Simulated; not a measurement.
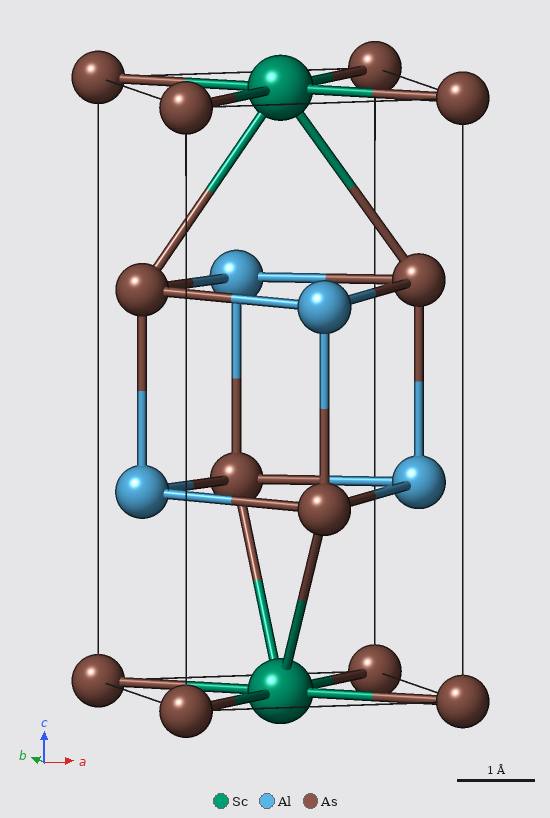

Shown here is a ball-and-stick view of the crystal, taken slightly off an axis. The lines enclose the conventional unit cell; boundary atoms appear with their images. Cell: a = 3.79 Å, b = 3.79 Å, c = 7.93 Å, α = 90.00°, β = 90.00°, γ = 90.00°.

The structure comes from a structure type filled with these elements by a generator (whether the compound takes this form wasn't checked). Earlier steps of the study may have refined or changed the cell and positions. It went into a calculation with the program.

### Describe the crystal.

Its composition is ScAl2As3. Its lattice is primitive tetragonal, its space group P-4m2 (No. 115). Atoms per cell: 6 (1 Sc, 2 Al, 3 As). Around each Sc lie eight As at about 2.7 to 3.2 Å. The neighbours of Al are five As in a square pyramidal arrangement at about 2.7 Å. As takes two kinds of site: 2g with five Al and two Sc (about 2.7 Å to Al, 3.2 Å to Sc); 1a with four Sc in a square planar arrangement at about 2.7 Å. The bonds build a three-dimensional framework.

Calculation details: DFT PBE, scalar-relativistic, plane waves, PAW; plane waves up to 420 eV, k-point mesh 10×10×6, Gaussian smearing of 0.1 eV, no spin polarisation.

### Is the electronic structure metallic or gapped?

A metal: bands cross the Fermi level.

### Estimate the Bader charges.

Sc +1.49 e; Al +1.38 e; As -1.55 to -1.15 e.

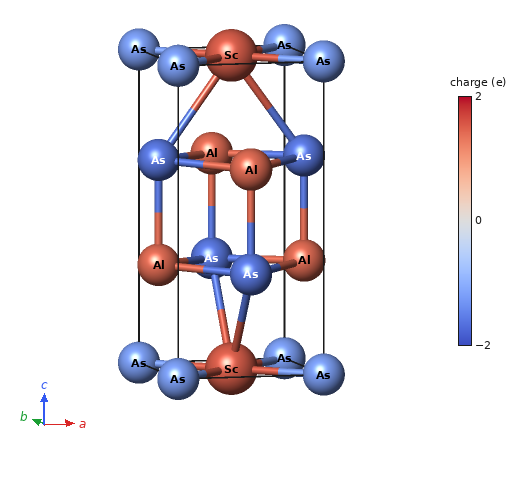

The atoms coloured by those charges. The run's cell of 6 atoms is drawn.

### Is the structure in equilibrium?

Yes. The largest force is 0.01 eV/Å. The pressure is 0.0 GPa, close to zero.

The PBE single point behind this (6 atoms in its input) took 2.9 min of wall time on one thread of Arm Neoverse V2, with a peak memory of 0.72 GiB. Launch command: `dft run input.yaml --threads 1 --pin off --max-ram 2560MiB --backend cpu --events-out ev --progress --plain --runs-dir out`. The host was shared, so the time is rough. The program was a development build.
